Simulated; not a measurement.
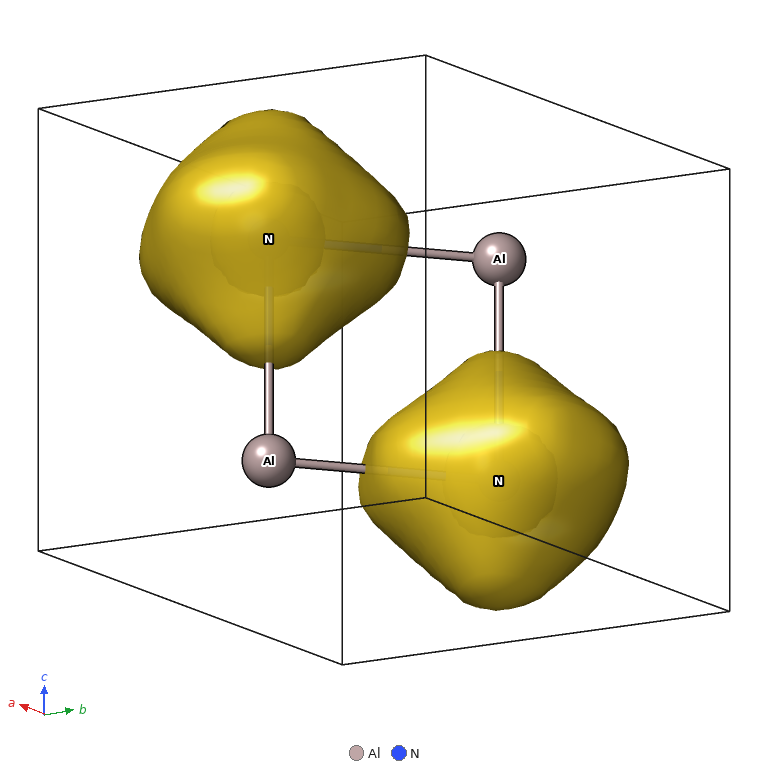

*AlN. Isosurface of the electron localisation function at 0.7 (yellow), seen at an oblique angle. Core shells and regions of very low density are left out. Sticks mark near contacts.*

Space group P6₃/mmc; a structure from a database of computed crystals, not necessarily the ambient phase; computed pressure about 18 GPa in this cell.

Computed with DFT PBEsol, scalar-relativistic, plane waves, PAW.

In a PAW calculation such maps are meaningful between the atoms, not at the nuclei.

### Where are the electrons localised?

The ELF exceeds this value in two regions on N in which the atom's valence shell and bonds are merged, counted in one cell of 4 atoms. Regions shared between cells count once. Profiles from the grid: Al–N (1.89 Å): the ELF peaks at about 0.85 in the valence shell of N, 0.8 Å from its nucleus, and is about 0.85 at the midpoint. Al–N (1.96 Å): the ELF peaks at about 0.85 in the valence shell of N, 0.7 Å from its nucleus, and is about 0.80 at the midpoint.

Timing: the PBEsol single point behind this (4 atoms in its input) took 0.7 s of wall time on one thread of AMD EPYC 9R45 (Zen 5), with a peak memory of 0.38 GiB. The host was shared with other jobs. The program was a development build.
